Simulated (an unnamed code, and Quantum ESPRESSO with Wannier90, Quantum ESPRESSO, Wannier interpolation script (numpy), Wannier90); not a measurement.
# FeNi in the unnamed code and in Quantum ESPRESSO with Wannier90

Aim: run one cell of FeNi through two programs and see how far the Hall conductivities agree.

Program: unnamed code, and Quantum ESPRESSO with Wannier90. Level of theory: PBE, plane waves, spinors with spin–orbit coupling; Wannier interpolation. Results are calculated unless marked as measured.

### 1. Starting point

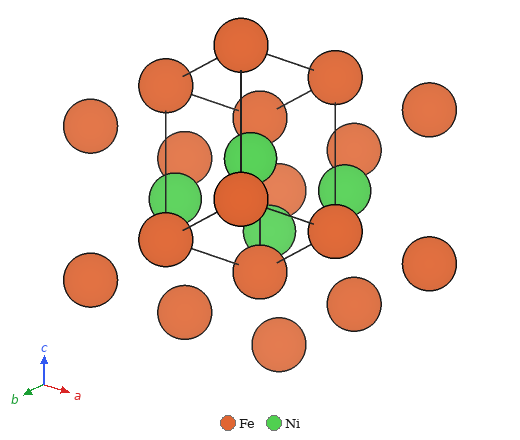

Start, viewed from a free direction; iron orange, nickel green. 2×2×1 cells are drawn. Some periodic images of atoms are drawn too.

The cell is taken from the Crystallography Open Database. 

### 2. Self-consistent run, the unnamed code

Without spin–orbit coupling the anomalous Hall conductivity of a collinear magnet vanishes, so the run uses two-component states. It also sets the energy scale for the windows of the Wannier step. With the coupling on, the direction of the moments lowers the symmetry and decides which components may be finite. A path through the zone is solved too, as a test for the model.

Starting order: parallel moments, majority spin along (0.00, 0.00, 1.00).

File input.yaml:

```yaml
crystal:
  lattice:
    - [2.533, 0.0, 0.0]
    - [0.0, 2.533, 0.0]
    - [0.0, 0.0, 3.582]
  atoms:
    - { symbol: Fe, position: [0.0, 0.0, 0.0], spin: 2.8, spin_axis: [0.0, 0.0, 1.0] }
    - { symbol: Ni, position: [0.5, 0.5, 0.5], spin: 0.8, spin_axis: [0.0, 0.0, 1.0] }
kpoints:
  mp_grid: { grid: [8, 8, 6] }
  band_path:
    path:
      - [0.0, 0.0, 0.0]
      - [0.0, 0.5, 0.0]
      - [0.5, 0.5, 0.0]
      - [0.0, 0.0, 0.0]
      - [0.0, 0.0, 0.5]
      - [0.0, 0.5, 0.5]
    npoints: 15
scf:
  occupations: { method: fermi_dirac, width: 0.05 }
  n_extra_bands: 20
  max_iter: 120
hamiltonian:
  xc: pbe
  pseudopotentials: { kind: nc_fr }
magnetization:
  noncollinear: true
  spin_orbit: true
basis:
  ecutwfc: 1070.0
output:
  write_bands: true
  eigenvalues: true
checkpoint:
  write: ck
```

The run is started by

```
$ dft run input.yaml --threads 4 --pin off --max-ram 8192MiB --backend cpu --events-out ev --progress --plain --runs-dir out
```

Numbers of over 12 decimals in the logs are rounded to 6 here.

Log:

```text
Warning: basis.ecutwfc = 1070 eV is below the records' recommended 1333.357926 eV, and the density's cutoff is lower with it unless basis.ecutrho_ratio is high enough to keep the records' density cutoff: compare with a run at a higher cutoff
scf.n_extra_bands = 20 over 34 filled bands (N_el = 34.0): the run solves 54 bands
Engine: dft, x86_64-unknown-linux-gnu
Pseudopotentials: kind: nc_fr
[...]
k-point 0: bands = [... 30 lower, 17.2703, 17.4056, 17.4850, 17.6672, 18.5150, 19.7913, 19.8681, 20.2617, ... 16 higher]
  k-point 1: bands = [... 30 lower, 17.2266, 17.2298, 17.3139, 17.6772, 18.1749, 18.8254, 19.4533, 19.6146, ... 16 higher]
  k-point 2: bands = [... 30 lower, 16.8660, 17.0107, 17.0436, 17.1582, 17.1654, 17.6991, 18.6746, 19.2287, ... 16 higher]
  k-point 59: bands = [... 30 lower, 17.2803, 17.3474, 17.6887, 18.4590, 19.3883, 20.5331, 25.4970, 25.5480, ... 16 higher]
[key lines of the parts left out:]
SCF converged after 15 iterations
Magnetization: |M| = 3.3966 μB,  M = (-0.0000, -0.0000, +3.3966) μB
Free energy (F): -7975.456747 eV
Fermi energy:    18.004454 eV
```

The job ended after 18 s (4 threads of Intel Xeon 6975P-C (Granite Rapids), shared host; peak memory 0.75 GiB; 67 s of CPU time).

Numbers from this step:

```yaml
fermi_energy: 18.00 eV
magnetization: 3.397 μB
```

The run ends ferromagnetic, in the typed pattern.

The cutoff lies under the one recommended for these potentials, to save time; total energies need not be converged at it.

### 3. Wannier functions

The dense sums are done on a tight-binding model made from this coarse mesh. The frozen window covers the Fermi energy, where the model has to be best; the outer window reaches high to give the trial orbitals states to project on.

Trial orbitals: Fe 4s, Fe 4p, Fe 3d, Ni 4s, Ni 4p and Ni 3d (36 spinor functions). The windows are counted from the Fermi energy of the run before: outer to 48.0 eV above it, frozen to 3.0 eV.

input.yaml, the sections that differ from step 2:

```yaml
kpoints:
  mp_grid: { grid: [8, 8, 6] }
checkpoint:
  read: ck
  post_process_only: true
output:
  wannier:
    kmesh: [5, 5, 4]
    projections:
      - { species: Fe, l: s, shell: 4 }
      - { species: Fe, l: p, shell: 4 }
      - { species: Fe, l: d, shell: 3 }
      - { species: Ni, l: s, shell: 4 }
      - { species: Ni, l: p, shell: 4 }
      - { species: Ni, l: d, shell: 3 }
    seedname: w
    disentanglement:
      window: [9.1, 66.0]
      frozen_window: [9.1, 21.0]
      conv_tol: 1.0e-07
      mix: 1.0
    minimise: true
    conv_tol: 1.0e-05
    max_iter: 1500
    write_tb: true
    ahc: { kmesh: [20, 20, 16], sigma_tolerance_s_per_cm: 10.0 }
# crystal, scf, hamiltonian, magnetization, basis: as in step 2
```

Log:

```text
[...]
Fe: the file doesn't list 4p, so it is added from the neutral free atom
Ni: the file doesn't list 4p, so it is added from the neutral free atom
[...]
Crystal: 2 atoms, lattice volume = 22.982 Å³
Basis set: ecut = 1070 eV, 1875 PW (Γ)
Bands: 54, of which v1, the nominal top of the filled ones, is band 34 counted from 1 (33 counted from 0)
Symmetry: 8 space group operations + 8 with time reversal
[...]
WARN: <dir> 318 periodic images of 298 elements of H(R) lie 4.88e-4 to 1.95e-3 Å beyond their element's nearest image, near the 9.77e-4 Å window within which an element is shared among its images; whether they share it moves the interpolated H(k) by 1.6e-2 eV (Frobenius norm, root mean square over the Brillouin zone); at the model's own mesh points H(k) does not change
[key lines of the parts left out:]
Magnetization: |M| = 3.3966 μB,  M = (-0.0000, +0.0000, +3.3966) μB
Free energy (F): -7975.456747 eV
Fermi energy:    18.004454 eV
```

It took 62 s on 4 threads; peak memory 1.2 GiB.

Numbers from this step:

* gauge-invariant spread: 19.83 Å²
* total spread: 25.31 Å²
* line searches of the spread: 68
* subspace iterations: 53
* mean miss of frozen states between mesh points: 0.006576 eV

The run warns that some states missed the solver's threshold; the test on the path below shows whether that reached the model.

### 4. Sums over the zone

The Berry curvature peaks sharply where spin–orbit coupling splits states near the Fermi energy, so the sum is repeated on finer meshes, and a temperature smooths the occupation step.

A script picks the subspace from the projections, lowers the spread by a short descent, and takes spin and orbital operators from the orthonormalised projections. Pairs of states closer than 0.02 eV are damped in the spin and orbital sums (the key broadening serves the optics alone). Meshes are rounded to multiples of the Wannier mesh, and the results are averaged over the point group, which imposes its zeros and equalities. The tops of the windows are set anew from the energies on the Wannier mesh. Vectors are given as (σ_yz, σ_zx, σ_xy). The axis is that of the majority spin, which the programs print as a positive magnetization (up less down electrons); the magnetic moment of electrons points against their spin, so papers that count along it give the other sign.

File berry.in:

```
seed = w
model = projections
fermi_energy = 18.00445
temperature = 300
threads = 4
electrons = 18
moments = -0.000 -0.000 2.657  -0.000 0.000 0.724
meshes = 30 30 24  65 65 52  95 95 76
reduce_mesh = true
outer_window = 9.1 64.36
frozen_window = 9.1 21.00
subspace_iterations = 15
spread_steps = 150
start = atomic
broadening = 0.2
plane = -0.5 -0.0 -0.5  1 0 0  0 0 1
plane_points = 61
node_window = 0.2
node_mesh = 14
tight_binding_limit = true
bands_file = bands.tsv
path = 0 0 0  0 0.5 0  0.5 0.5 0  0 0 0  0 0 0.5  0 0.5 0.5
check_window = 1.5
```

The run is started by

```
$ python berry.py berry.in
```

Log:

```text
Wannier interpolation of Berry-phase quantities

 bands 88, functions 36, k-points 100 (5 5 4), neighbours 6
 states in the outer window: 58 to 71; frozen: 20 to 24
 subspace: Omega_I = 20.0271 A^2 after 15 iterations; least singular value of the projections 7.46e-02; spread descent 30 steps; share on the trial orbitals 0.9902
 total spread 32.5940 A^2
   n      centre (A)                     spread (A^2)
   1    0.0000    0.0000    0.0000     1.3694
   2    0.0000    0.0000    0.0000     1.3966
   3    0.0000    0.0000    0.0000     1.5560
   4    0.0000    0.0000    0.0000     1.5925
   5    0.0000    0.0000    0.0000     1.5449
   6    0.0000    0.0000    0.0000     1.5904
[...]
sums are averaged over 16 operations of the point group (8 with time reversal)
 Fermi level of the model for 18 electrons at 300 K: 18.0678 eV (+63 meV from the typed one)

 bands on the path within 1.5 eV of the Fermi level: miss against the run's own, r.m.s. 14.3 meV, largest 107 meV (1459 levels)
 model ready after 14 s

 anomalous Hall conductivity at the Fermi level (S/cm)
   mesh            T = 0: yz          zx          xy    |  T: yz          zx          xy       seconds   points summed
   30   30   24          0.0         0.0        89.8  |         0.0         0.0       -97.2      14.7     21600
   65   65   52          0.0         0.0       -90.6  |         0.0         0.0      -143.5      14.7     19600
   95   95   76          0.0         0.0      -147.9  |         0.0         0.0      -147.4      36.6     55000
 mesh 30 30 24: spin Hall z:xy x:yz y:zx     122.0     217.7     198.7; orbital    1450.7    2220.3    1777.2; Nernst   0.000   0.000  -0.150
 mesh 65 65 52: spin Hall z:xy x:yz y:zx     115.1     284.4     169.2; orbital    1435.1    2232.3    1787.6; Nernst   0.000   0.000  -0.260
 mesh 95 95 76: spin Hall z:xy x:yz y:zx     116.1     269.6     174.5; orbital    1439.3    2226.7    1787.1; Nernst   0.000   0.000  -0.226
 without the off-diagonal position elements, mesh 65 65 52, at T:         0.0         0.0      -137.8
 largest part removed by the averaging on the shifted mesh 30 30 24 (noise of model and mesh): ahc 3, shc 71, ohc 58

 at the Fermi level, T = 300 K: states below 18.000, density of states 1.316 /eV a cell
 anomalous Nernst conductivity yz zx xy (A/(m K)):     0.000     0.000    -0.226
 plasma energies xx yy zz (eV):    6.562    6.562    6.194
 spin moment of the model (muB):    0.000    0.000    3.376
 orbital moment about the atoms (muB):   0.0000   0.0000   0.1037
 spin Hall conductivity ((hbar/e) S/cm); rows current, columns field
   x         0.0        0.0        0.0
             0.0        0.0      269.6
             0.0     -174.5        0.0
   y         0.0        0.0     -269.6
             0.0        0.0        0.0
           174.5        0.0        0.0
   z         0.0      116.1        0.0
          -116.1        0.0        0.0
             0.0        0.0        0.0
 orbital (atom-centred) Hall conductivity ((hbar/e) S/cm); rows current, columns field
   x         0.0        0.0        0.0
             0.0        0.0     2226.7
             0.0    -1787.1        0.0
   y         0.0        0.0    -2226.7
             0.0        0.0        0.0
          1787.1        0.0        0.0
   z         0.0     1439.3        0.0
         -1439.3        0.0        0.0
             0.0        0.0        0.0
[...]
curvature map on 61 x 61 points: largest |Omega| x y z (A^2)        1.5        0.0      207.7

 touching points of neighbouring bands within 0.2 eV: 6 found (5 s; the search isn't exhaustive)
    k (fractional)              lower band  E-EF (eV)  Chern number
  -0.4962   0.1501   0.0000       17       0.070 line or unresolved
   0.1501  -0.4962   0.0000       17       0.070 line or unresolved
  -0.1500  -0.4977   0.0000       17       0.070 line or unresolved
  -0.4977  -0.1500   0.0000       17       0.070 line or unresolved
   0.1374  -0.4331   0.0000       17      -0.081 line or unresolved
  -0.4331   0.1374   0.0000       17      -0.081 line or unresolved

 done after 98 s
```

Wall time 99 s (4 threads); peak memory 0.43 GiB; 5.5 min of CPU time.

Counting electrons on the dense mesh moves the Fermi energy by +63 meV from the typed one; the mesh and smearing of the self-consistent run and the miss of the model all enter. All sums of the script use the moved value.

The model follows the run's bands within 1.5 eV of the Fermi energy to 14 meV r.m.s. and 107 meV at worst, inside the 50 and 400 meV that were set as limits.

On the meshes from coarse to fine the Hall conductivity along the spin axis at 300 K reads -97, -144 and -147 S/cm. The last step changes it by about 3 %.

On the meshes from coarse to fine the spin Hall component z:xy at 300 K reads 122, 115 and 116 (hbar/e) S/cm. The last step changes it by under 1 %, so at the Fermi energy the sum has settled for this model.

T = 300 K, mesh [95, 95, 76]. Table of anomalous Hall conductivity, xy by shift of the Fermi energy, zero at the neutral filling:

```csv
shift of the Fermi energy (eV),"anomalous Hall conductivity, xy (S/cm)"
-1.4,632
-1.2,-381
-1.0,-3051
-0.8,-1702
-0.6,-747
-0.4,-653
-0.2,-274
0.0,-147
0.2,-78.8
0.4,42.4
0.6,360
0.8,426
1.0,-170
1.2,483
1.4,-324
```

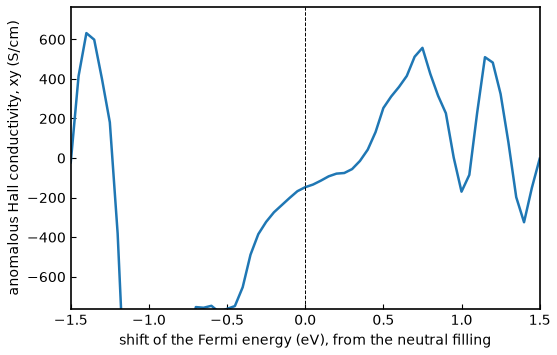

Anomalous Hall conductivity, xy against shift of the Fermi energy.

T = 300 K, mesh [95, 95, 76]. Spin Hall conductivity, z:xy against shift of the Fermi energy, zero at the neutral filling:

```csv
shift of the Fermi energy (eV),"spin Hall conductivity, z:xy ((hbar/e) S/cm)"
-1.50,-328
-1.25,427
-1.00,828
-0.75,560
-0.50,197
-0.25,154
0.00,116
0.25,86.2
0.50,150
0.75,382
1.00,-38.4
1.25,194
1.50,30
```

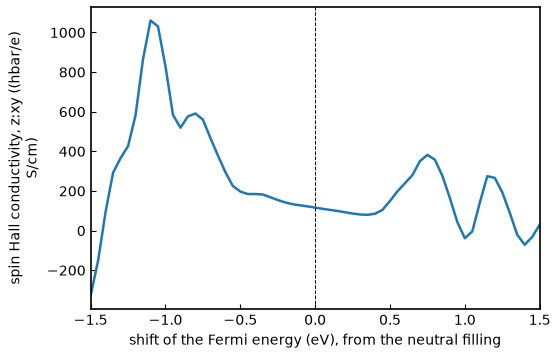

Spin Hall conductivity, z:xy against shift of the Fermi energy.

### 5. The state with spin–orbit coupling, Quantum ESPRESSO

The second program starts from the same cell and the same pattern of moments (typed as fractions of the valence charge, somewhat larger).

Starting order: parallel moments, majority spin along (0.00, 0.00, 1.00).

File scf.in:

```
&control
  calculation = 'scf', prefix = 'w', outdir = './tmp', pseudo_dir = './pseudo'
/
&system
  ibrav = 0, nat = 2, ntyp = 2
  ecutwfc = 83
  occupations = 'smearing', smearing = 'fd', degauss = 0.003675
  nbnd = 55
  noncolin = .true., lspinorb = .true.
  starting_magnetization(1) = 0.262, angle1(1) = 0.0000, angle2(1) = 0.0000
  starting_magnetization(2) = 0.067, angle1(2) = 0.0000, angle2(2) = 0.0000
/
&electrons
  conv_thr = 1e-09, mixing_beta = 0.4, mixing_mode = 'plain', electron_maxstep = 100
/
CELL_PARAMETERS angstrom
 2.53300000 0.00000000 0.00000000
 0.00000000 2.53300000 0.00000000
 0.00000000 0.00000000 3.58200000
ATOMIC_SPECIES
 Fe 1.0 Fe.upf
 Ni 1.0 Ni.upf
ATOMIC_POSITIONS crystal
 Fe 0.00000000 0.00000000 0.00000000
 Ni 0.50000000 0.50000000 0.50000000
K_POINTS automatic
 8 8 6 0 0 0
```

The run is started by

```
$ OMP_NUM_THREADS=1 mpirun -n 4 pw.x -nk 4 -in scf.in > scf.out
```

Log:

```text
[excerpt: banner, timings and solver notes left out]
Program PWSCF v.7.5 starts
     bravais-lattice index     =            0
     lattice parameter (alat)  =       4.7867  a.u.
     unit-cell volume          =     155.0931 (a.u.)^3
     number of atoms/cell      =            2
     number of atomic types    =            2
     number of electrons       =        34.00
     number of Kohn-Sham states=           55
[...]
Called by *egterg:
     Called by h_psi:
     General routines
     Parallel routines
=------------------------------------------------------------------------------=
   JOB DONE.
=------------------------------------------------------------------------------=
=------------------------------------------------------------------------------=
   JOB DONE.
=------------------------------------------------------------------------------=
[key lines of the parts left out:]
total magnetization       =     0.00     0.00     3.40 Bohr mag/cell
!    total energy              =    -586.19191205 Ry
the Fermi energy is    18.0052 ev
convergence has been achieved in  13 iterations
```

Read from the output:

| Quantity | Value |
| --- | --- |
| Fermi energy | 18.01 eV |
| magnetization | 0, 0, 3.4 μB |
| absolute magnetization | 3.71 μB |

The run ends ferromagnetic, in the typed pattern.

### 6. Non-self-consistent run

This interface needs every point of a uniform mesh, without symmetry, and many empty states for the outer window.

File nscf.in:

```
&control
  calculation = 'nscf', prefix = 'w', outdir = './tmp', pseudo_dir = './pseudo', verbosity = 'low'
/
&system
  ibrav = 0, nat = 2, ntyp = 2
  ecutwfc = 83
  occupations = 'smearing', smearing = 'fd', degauss = 0.003675
  nbnd = 90
  noncolin = .true., lspinorb = .true.
  starting_magnetization(1) = 0.262, angle1(1) = 0.0000, angle2(1) = 0.0000
  starting_magnetization(2) = 0.067, angle1(2) = 0.0000, angle2(2) = 0.0000
  nosym = .true., noinv = .true.
/
&electrons
  conv_thr = 1e-09, mixing_beta = 0.4, mixing_mode = 'plain', electron_maxstep = 100, diago_full_acc = .true.
/
CELL_PARAMETERS angstrom
 2.53300000 0.00000000 0.00000000
 0.00000000 2.53300000 0.00000000
 0.00000000 0.00000000 3.58200000
ATOMIC_SPECIES
 Fe 1.0 Fe.upf
 Ni 1.0 Ni.upf
ATOMIC_POSITIONS crystal
 Fe 0.00000000 0.00000000 0.00000000
 Ni 0.50000000 0.50000000 0.50000000
K_POINTS crystal
100
 0.0000000000 0.0000000000 0.0000000000 0.01000000
 0.0000000000 0.0000000000 0.2500000000 0.01000000
 0.0000000000 0.0000000000 0.5000000000 0.01000000
 ... (the rest of the uniform mesh)
```

The run is started by

```
$ OMP_NUM_THREADS=1 mpirun -n 4 pw.x -nk 4 -in nscf.in > nscf.out
```

Log:

```text
[excerpt: banner, timings and solver notes left out]
[banner, memory and clock lines left out]
     bravais-lattice index     =            0
     lattice parameter (alat)  =       4.7867  a.u.
     unit-cell volume          =     155.0931 (a.u.)^3
     number of atoms/cell      =            2
     number of atomic types    =            2
     number of electrons       =        34.00
     number of Kohn-Sham states=           90
     kinetic-energy cutoff     =      83.0000  Ry
     charge density cutoff     =     332.0000  Ry
[...]
new r_m :   0.4125 (alat units)  1.9744 (a.u.) for type    2
     The potential is recalculated from file :
     ./tmp/w.save/charge-density
     Starting wfcs are   40 randomized atomic wfcs +   50 random wfcs
     Band Structure Calculation
     End of band structure calculation
     Number of k-points >= 100: set verbosity='high' to print the bands.
     the Fermi energy is    18.0842 ev
     (compare with:    18.0052 eV, computed in scf)
     XML data file, pseudopotentials, collected wavefunctions
```

### 7. Overlaps, projections and spin matrices

Overlaps between neighbouring points give spreads and the position operator; the spin matrices serve the spin current.

File pw2wan.in:

```
&inputpp
  outdir = './tmp', prefix = 'w', seedname = 'w'
  write_mmn = .true., write_amn = .true., write_spn = .true., spn_formatted = .true.
/
```

The run is started by

```
$ OMP_NUM_THREADS=1 mpirun -n 4 pw2wannier90.x -in pw2wan.in > pw2wannier90.out
```

Log:

```text
[excerpt: banner, timings and solver notes left out]
[banner, memory and clock lines left out]
     Reading nscf_save data
     ./tmp/w.save/
     IMPORTANT: XC functional enforced from input :
     Exchange-correlation= PBE
                           (   1   4   3   4   0   0   0)
     Any further DFT definition will be discarded
     Please, verify this is what you really want
     Reading collected, re-writing distributed wavefunctions
      Spin CASE ( non-collinear )
  Wannier mode is: standalone
  -----------------
  *** Reading nnkp
  -----------------
[...]
0.000000    0.000000    0.000000  1  1  1    1.000000
[... cut ...]
  *** Compute  A projections
  Number of local k points =      100
  AMN calculated
  ---------------
  *** Compute  M
  ---------------
  Number of local k points =      100
  MMN calculated
  ------------------
  *** Compute  Spin
  ------------------
  Number of local k points =      100
  SPIN calculated
  *** Orbital terms are not computed
  *** SHC terms are not computed
  ----------------
  *** Write bands
  ----------------
  *** Plot info is not printed
  *** Parity info is not printed
  ------------
  *** Stop pp
  ------------
     Internal routines:
     Internal routines:
```

(Part 1 of 2 ends here.)

[Logs and program files are shortened in this print: banners, set-up blocks, solver, clock and traceback lines can be left out without a mark of their own.]

[Logs are printed without paths, hosts, clocks, repeated set-up lines and the standing remarks that a program may print on its own settings, such as how far it seeks lower states.]

[Hosts, paths, dates, database ids (printed as entryN), source tags and the programs' standing remarks are cut or masked in the printed files.]

[Where a cell is said to come from a database of computed structures, the database is the Materials Project.]

[Lattice constants of own cells that a recipe calls measured were typed without a cited source.]
